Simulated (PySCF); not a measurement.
## Single-point calculation, with input and output: C$_{5}$H$_{8}$

System: C$_{5}$H$_{8}$ (cis-1,3-Pentadiene).
Method: TPSS/6-31G*, RKS (PySCF 2.14.0).

A bond length was changed on purpose from its optimised value.

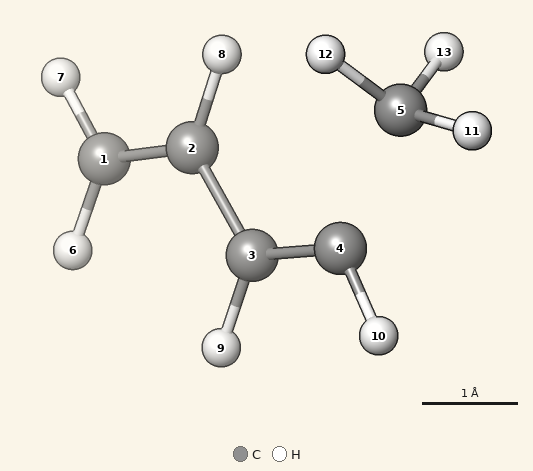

Figure 1. The input geometry (ball-and-stick view, seen at a tilt; atoms are numbered from 1 in the order of the input). Sticks are drawn by distance; a stretched bond gets none, so the picture shows separate pieces. Bond lengths as drawn: C–C 1.33 to 1.45 Å and C–H 1.08 to 1.09 Å.

### Input file (calc.py)
```python
from pyscf import gto, dft

system = gto.M(
    atom='''
C     -0.478755     2.381348    -4.169242
C     -0.013731     1.149662    -2.029883
C     -1.978555     0.248074    -0.359063
C     -1.595167    -0.988015     1.804938
C      1.312528    -1.759070     3.042931
H     -2.381803     2.778379    -4.778509
H      1.014053     3.040673    -5.384072
H      1.916209     0.781392    -1.468332
H     -3.894661     0.632066    -0.963889
H     -3.217043    -1.573017     2.902623
H      1.100879    -2.788178     4.807539
H      2.422875    -0.063627     3.410956
H      2.379486    -2.934480     1.730592
''',
    max_memory=1860,
    basis='6-31g*',
    verbose=4,
    unit='bohr',
)

mf = dft.RKS(system, xc='tpss')
mf.conv_tol = 1e-10
mf.grids.level = 5
mf.kernel()
if not mf.converged:
    mf = mf.newton().run(mf.mo_coeff, mf.mo_occ)

etot = mf.e_tot
print('E(%s) = %.9f' % ('TPSS', etot))
```

Hardware: 1 thread of Arm Neoverse N1, 24 GiB of memory available, shared host.

Launched with:
```bash
OMP_NUM_THREADS=1 python calc.py
```

### Output
```
PySCF version 2.14.0

[INPUT] num. atoms = 13
[INPUT] num. electrons = 38
[INPUT] charge = 0
[INPUT] spin (= nelec alpha-beta = 2S) = 0
[INPUT] symmetry False subgroup None
[INPUT] Mole.unit = bohr
[INPUT] Symbol           X                Y                Z      unit          X                Y                Z       unit  Magmom
[INPUT]  1 C     -0.253346235614   1.260155092870  -2.206267853211 AA   -0.478755000000   2.381348000000  -4.169242000000 Bohr   0.0
[INPUT]  2 C     -0.007266132283   0.608374930661  -1.074167824434 AA   -0.013731000000   1.149662000000  -2.029883000000 Bohr   0.0
[INPUT]  3 C     -1.047006216552   0.131275107422  -0.190007956885 AA   -1.978555000000   0.248074000000  -0.359063000000 Bohr   0.0
[INPUT]  4 C     -0.844126024012  -0.522835022047   0.955132056724 AA   -1.595167000000  -0.988015000000   1.804938000000 Bohr   0.0
[INPUT]  5 C      0.694559906294  -0.930859756413   1.610249739602 AA    1.312528000000  -1.759070000000   3.042931000000 Bohr   0.0
[INPUT]  6 H     -1.260395868501   1.470254850099  -2.528678064976 AA   -2.381803000000   2.778379000000  -4.778509000000 Bohr   0.0
[INPUT]  7 H      0.536613738265   1.609054857460  -2.849128204352 AA    1.014053000000   3.040673000000  -5.384072000000 Bohr   0.0
[INPUT]  8 H      1.014014134160   0.413494839195  -0.777007832465 AA    1.916209000000   0.781392000000  -1.468332000000 Bohr   0.0
[INPUT]  9 H     -2.060965845459   0.334474922997  -0.510068092656 AA   -3.894661000000   0.632066000000  -0.963889000000 Bohr   0.0
[INPUT] 10 H     -1.702385842150  -0.832404748790   1.536001943492 AA   -3.217043000000  -1.573017000000   2.902623000000 Bohr   0.0
[INPUT] 11 H      0.582560078780  -1.475440257589   2.544040079409 AA    1.100879000000  -2.788178000000   4.807539000000 Bohr   0.0
[INPUT] 12 H      1.282130234908  -0.033669958399   1.805000182651 AA    2.422875000000  -0.063627000000   3.410956000000 Bohr   0.0
[INPUT] 13 H      1.259169764903  -1.552859941901   0.915789847800 AA    2.379486000000  -2.934480000000   1.730592000000 Bohr   0.0

nuclear repulsion = 153.386038490043
number of shells = 46
number of NR pGTOs = 167
number of NR cGTOs = 86
basis = 6-31g*
ecp = {}

******** <class 'pyscf.dft.rks.RKS'> ********
method = RKS
initial guess = minao
damping factor = 0
level_shift factor = 0
DIIS = <class 'pyscf.scf.diis.CDIIS'>
diis_start_cycle = 1
diis_space = 8
diis_damp = 0
SCF conv_tol = 1e-10
SCF conv_tol_grad = None
SCF max_cycles = 50
direct_scf = True
direct_scf_tol = 1e-13
XC library pyscf.dft.libxc version 7.0.0
    S. Lehtola, C. Steigemann, M. J.T. Oliveira, and M. A.L. Marques.,  SoftwareX 7, 1–5 (2018)
XC functionals = tpss
    J. Tao, J. P. Perdew, V. N. Staroverov, and G. E. Scuseria.,  Phys. Rev. Lett. 91, 146401 (2003)
    J. Tao, J. P. Perdew, V. N. Staroverov, and G. E. Scuseria.,  Phys. Rev. Lett. 91, 146401 (2003)
radial grids:
    Treutler-Ahlrichs [JCP 102, 346 (1995); DOI:10.1063/1.469408] (M4) radial grids

becke partition: Becke, JCP 88, 2547 (1988); DOI:10.1063/1.454033
pruning grids: <function nwchem_prune>
grids dens level: 5
symmetrized grids: False
atomic radii adjust function: <function treutler_atomic_radii_adjust>
small_rho_cutoff = 0
Set gradient conv threshold to 1e-05
Initial guess from minao.
tot grids = 403216
init E= -195.415565672806
  HOMO = -0.286192536902576  LUMO = -0.127527938619753  gap/eV = 4.31748
cycle= 1 E= -195.256692804036  delta_E= 0.159  |g|= 0.468  |ddm|= 3.19
  HOMO = -0.122314285771098  LUMO = 0.0271255246558533  gap/eV = 4.06646
cycle= 2 E= -195.224188091864  delta_E= 0.0325  |g|= 0.574  |ddm|= 1.17
  HOMO = -0.190788682092635  LUMO = -0.0377216506513811  gap/eV = 4.16517
cycle= 3 E= -195.31285808893  delta_E= -0.0887  |g|= 0.165  |ddm|= 0.764
  HOMO = -0.195666665036002  LUMO = -0.0416186026889838  gap/eV = 4.19186
cycle= 4 E= -195.32083477637  delta_E= -0.00798  |g|= 0.0366  |ddm|= 0.193
  HOMO = -0.194498989861218  LUMO = -0.0402141804830962  gap/eV = 4.19830
cycle= 5 E= -195.321093655978  delta_E= -0.000259  |g|= 0.0219  |ddm|= 0.0545
  HOMO = -0.194256304414112  LUMO = -0.0400345715675692  gap/eV = 4.19659
cycle= 6 E= -195.321220634729  delta_E= -0.000127  |g|= 0.00605  |ddm|= 0.0245
  HOMO = -0.194236646433044  LUMO = -0.0400867242252745  gap/eV = 4.19463
cycle= 7 E= -195.321230898643  delta_E= -1.03e-05  |g|= 0.00133  |ddm|= 0.00676
  HOMO = -0.19432465198018  LUMO = -0.0401639497508701  gap/eV = 4.19493
cycle= 8 E= -195.321231409642  delta_E= -5.11e-07  |g|= 0.000176  |ddm|= 0.00153
  HOMO = -0.194325403022342  LUMO = -0.0401631331910184  gap/eV = 4.19497
cycle= 9 E= -195.321231417905  delta_E= -8.26e-09  |g|= 2.73e-05  |ddm|= 0.000193
  HOMO = -0.19432530913959  LUMO = -0.0401631384870846  gap/eV = 4.19497
cycle= 10 E= -195.321231418112  delta_E= -2.08e-10  |g|= 9.33e-06  |ddm|= 4.16e-05
  HOMO = -0.194326036214672  LUMO = -0.040163966897405  gap/eV = 4.19496
cycle= 11 E= -195.321231418127  delta_E= -1.5e-11  |g|= 5.19e-06  |ddm|= 1.42e-05
  HOMO = -0.194325044616503  LUMO = -0.0401629322963957  gap/eV = 4.19496
```

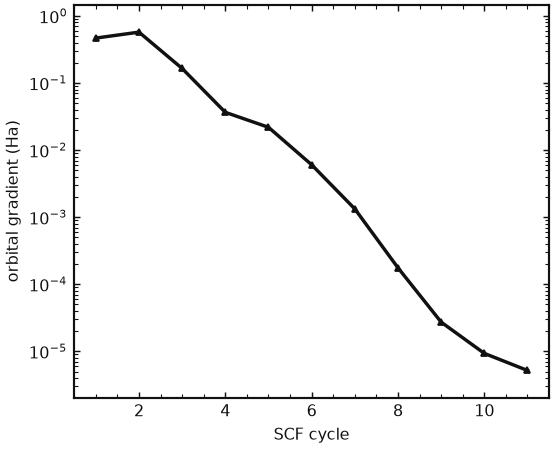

Figure 2. Convergence of the self-consistent field: orbital gradient against the SCF cycle. The residual falls almost steadily, with no more than small rises.

```
Extra cycle  E= -195.321231418118  delta_E= 9.21e-12  |g|= 7.61e-06  |ddm|= 1.42e-05
converged SCF energy = -195.321231418118
E(TPSS) = -195.321231418
```

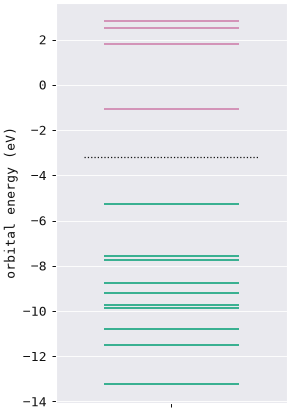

Figure 3. Orbital energies near the frontier; the dotted line parts filled from empty levels, and levels within 0.02 eV of each other stand side by side. Highest filled −5.29 eV, lowest empty −1.09 eV, 4.20 eV apart.

### Key numbers

```json
{"quantity": "outcome", "value": "converged"}
{"quantity": "total energy", "value": "−195.321231 hartree"}
{"quantity": "basis functions", "value": "86"}
{"quantity": "HOMO", "value": "−5.29 eV"}
{"quantity": "LUMO", "value": "−1.09 eV"}
{"quantity": "dipole moment", "value": "0.34 D"}
{"quantity": "wall time", "value": "81 s"}
{"quantity": "peak memory", "value": "0.48 GiB"}
```
